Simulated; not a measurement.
# Al₂ZnS₄: projected density of states

Al₂ZnS₄ in the trigonal space group R3̄m, with a = 3.696 Å and c = 36.581 Å. An r²SCAN calculation by the program (a plane-wave cutoff of 500 eV and 8 × 8 × 8 k-points); the density of states was taken on 12 × 12 × 12 k-points. Zero is the top of the valence band. Much of the empty weight without a curve is what the projection leaves unassigned; the run counts them as Zn 4p, though other empty shells have a part in them.

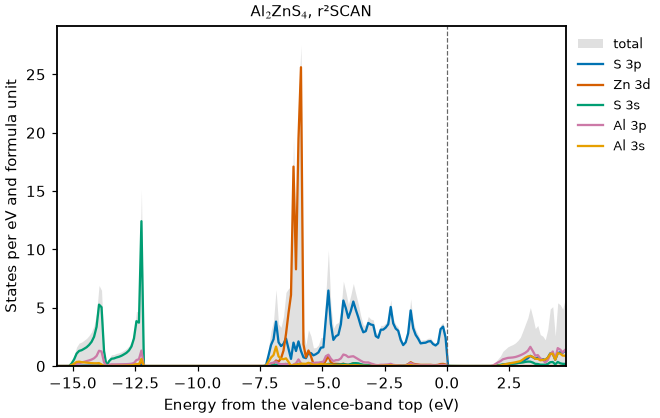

**Which shell gives the states between −15.1 and −12.3 eV, and how many electrons per formula unit do they hold?** Mostly S 3s (76 %) with Al 3p (14 %); 8 electrons.

**Which shell makes up most of the top of the valence band?** Mostly S 3p (90 %), counted over the uppermost 1 eV.

**Read off the gap.** About 1.8 eV.

r²SCAN puts filled localised shells such as Zn 3d too high; measured ones lie deeper as a rule. r²SCAN as a rule gives too small a gap. Whether Al₂ZnS₄ takes this structure at room conditions isn't tested here.

Run time: 23 s on 4 threads of Arm Neoverse V2, shared host (SCF, fields at the nuclei and DOS, r2SCAN, Al2ZnS4, 7 atoms, k-mesh 8×8×8, cutoff 500 eV, dense mesh 12×12×12).
